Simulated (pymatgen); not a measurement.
# SrC₂: X-ray and neutron lines compared

SrC₂ in the monoclinic space group C2/c; a = 7.045 Å, b = 4.468 Å, c = 7.684 Å and β = 107.2°. Both patterns were computed from this one structure by kinematic theory, for Cu Kα radiation (1.5418 Å) and neutrons of 2.41 Å (nuclear scattering alone). The axis Q = 4π sin θ/λ doesn’t depend on the wavelength, so lines of the same planes stand at the same place.

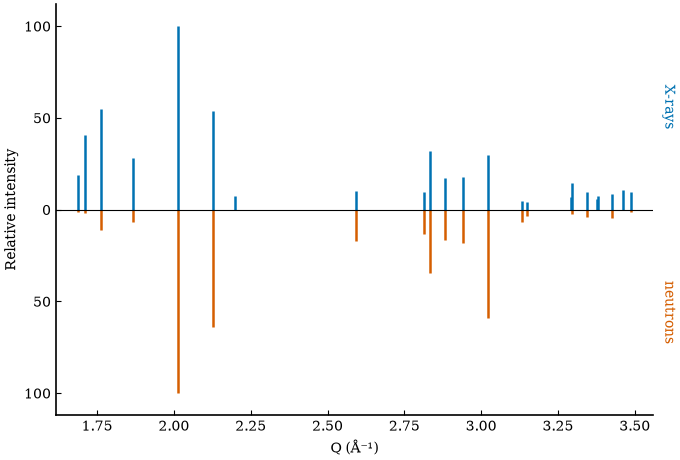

(111), at d = 3.120 Å, is the strongest line with both in the range shown. (311̄) goes from 30 % with X-rays to 59 % with neutrons. (111̄) goes from 55 % with X-rays to 11 % with neutrons. X-rays scatter from electrons, so Sr with 38 of them outweighs C with 6, and the atoms' scattering falls off towards high Q. Neutrons scatter from nuclei, without such a fall-off, and with scattering lengths that have nothing to do with the number of electrons: 7.0 fm for Sr and 6.6 fm for C. The X-ray pattern was computed with B factors of 0.6 to 1.2 Å², the neutron pattern with B factors of 0.4 to 0.5 Å². Both patterns are scaled to their strongest line in the range shown; lines under about 0.5 % are missing.

Measured cost of the runs behind these results (pymatgen, SrC2), all on 1 thread of Arm Neoverse V1, shared host:

| run | wall time |
| --- | --- |
| X-ray powder pattern | 1.5 s |
| neutron powder pattern | 1.6 s |
